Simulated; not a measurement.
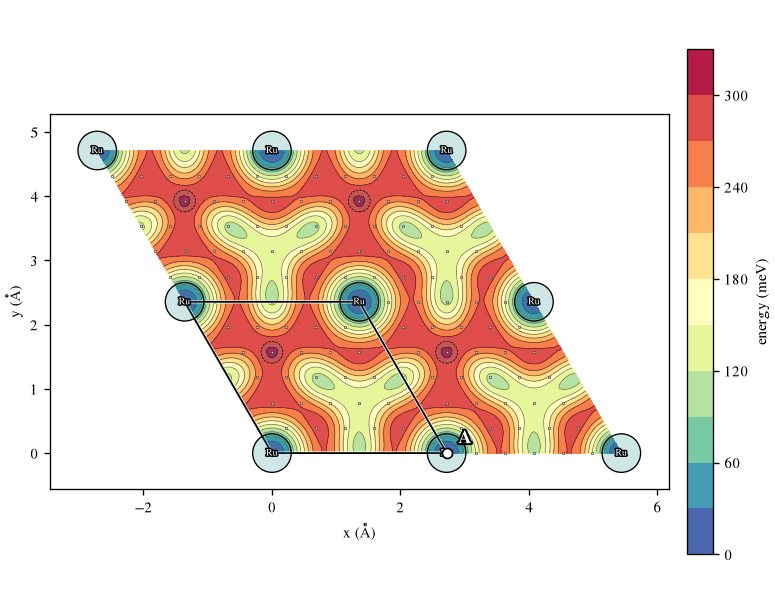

F on a Ru(001) slab cut from the P6_3/mmc phase, its upper half relaxed before the scan (4 atoms of substrate and one adsorbate in a 1 × 1 cell). 
- F is moved over the surface cell; relaxed at each place: the height of the adsorbate's atoms; substrate rigid; the origin of the map has the adsorbate above Ru4.
- Places are given modulo a cell vector. The map is drawn in real space over the plane of the surface.
- The grid has 6 × 6 points; 10 points were computed and 26 follow by symmetry.
- Energies: meV, counted from the lowest grid point.
- With one adsorbate in each 1 × 1 cell, its nearest image is 2.7 Å away, so neighbouring adsorbates interact. The runs have no spin polarisation; a magnetic state may lie lower.
- These are results of an electronic-structure code, DFT PBE, scalar-relativistic, plane waves, PAW, not measurements. Settings: cutoff 420 eV, k-mesh 12×12×1, gaussian smearing 0.1 eV, no spin polarisation.

Drawn: filled contours, dots at the grid points, labelled circles for the atoms of the top layer and small ones for the second layer, the outline of one cell of the 2 × 2 shown, the point A. Between grid points the surface is interpolated.

**Find the lowest pass out of the well at A.**

The easiest path leads from the well at the top site over a surface Ru atom, (0/6, 0/6) of the cell vectors to the well at about (0.53, 0.06) of the cell vectors, about 107 meV higher. Its highest point lies about 270 meV above the bottom of the first well on the interpolated surface, at about (0.71, 0.02) of the cell vectors. Seen from the upper well the barrier is about 165 meV. This is the barrier on the constrained surface; relaxing the other coordinates would change it.

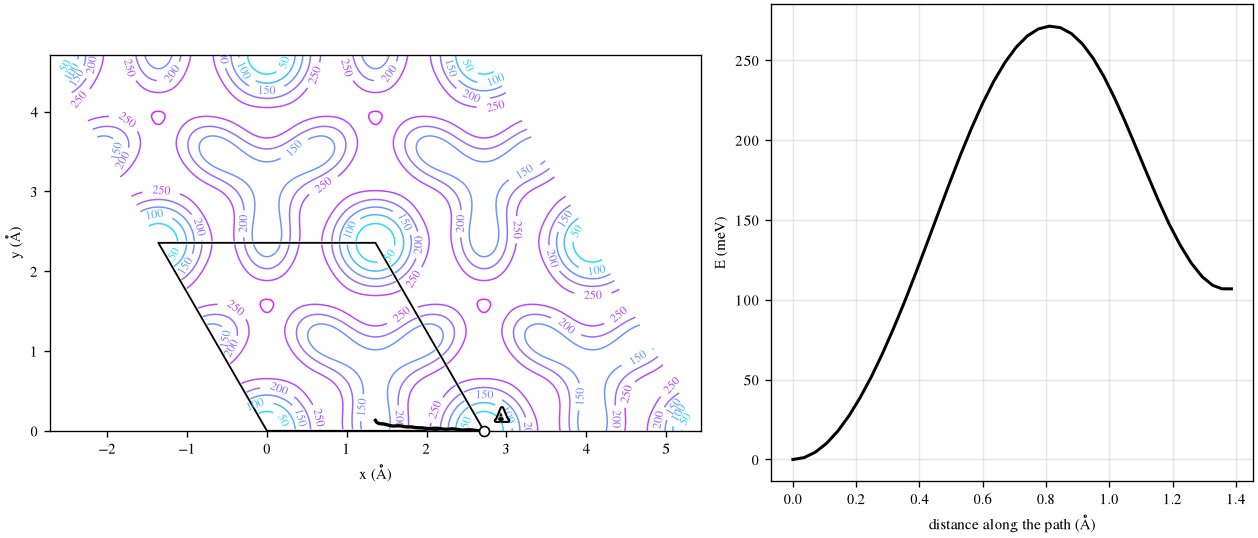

In the figure: contour lines labelled in meV, a line along the lowest path, the outline of one cell of the 2 × 2 shown, the energy along the path at the right. Between grid points the surface is interpolated.

PAW datasets: the set soft_1.

Run time: a run of the calculation behind this (5 atoms in its input) took 41 min of wall time on one thread of AMD EPYC 7571. Command: `dft run input.yaml --threads 1 --pin off --max-ram 3072MiB --backend cpu --events-out ev --progress --plain --runs-dir out`. The host was shared with other jobs. The program was a development build.
